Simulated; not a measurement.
# How the lattice of ThPb₃ takes up heat

ThPb₃, cubic, space group Pm3̄m (No. 221); a = 4.855 Å. The phonons behind the curve were computed with PBEsol by linear response on a 2 × 2 × 2 mesh of wavevectors.

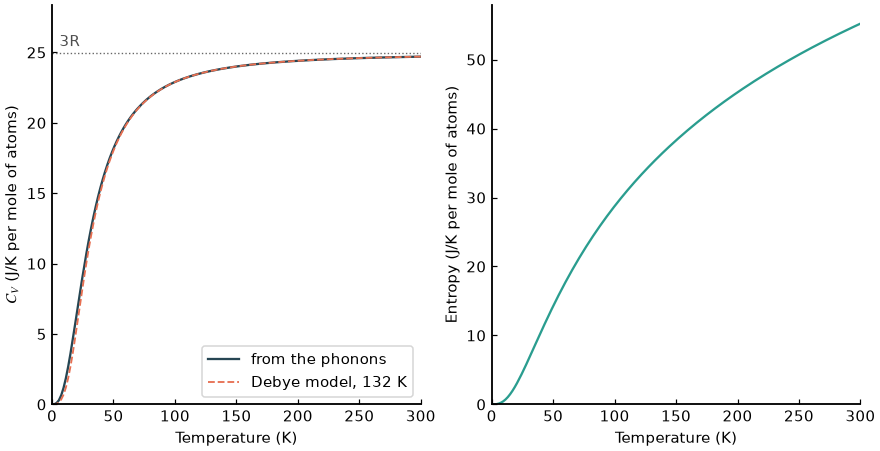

At 300 K the heat capacity is 24.7 J/K per mole of atoms, 99 % of the classical 3R = 24.9. Half of 3R is reached at 32 K and 90 % at 90 K. The highest phonon frequency is 108 cm⁻¹, which corresponds to 156 K: far below that temperature the stiffest modes are hardly excited. The dashed line is a Debye model with 132 K, taken from the second moment of the spectrum. It departs most near 19 K, where it is 1.0 J/K lower than the sum over the computed modes. The vibrational entropy at 300 K is 55.2 J/K per mole of atoms. All of this is harmonic, at constant volume.

Measured cost: 7.5 min on 4 threads of Arm Neoverse V1, shared host (DFPT phonons, PBEsol, ThPb3, 4 atoms, k-mesh 10×10×10, cutoff 420 eV, q-mesh 2×2×2).
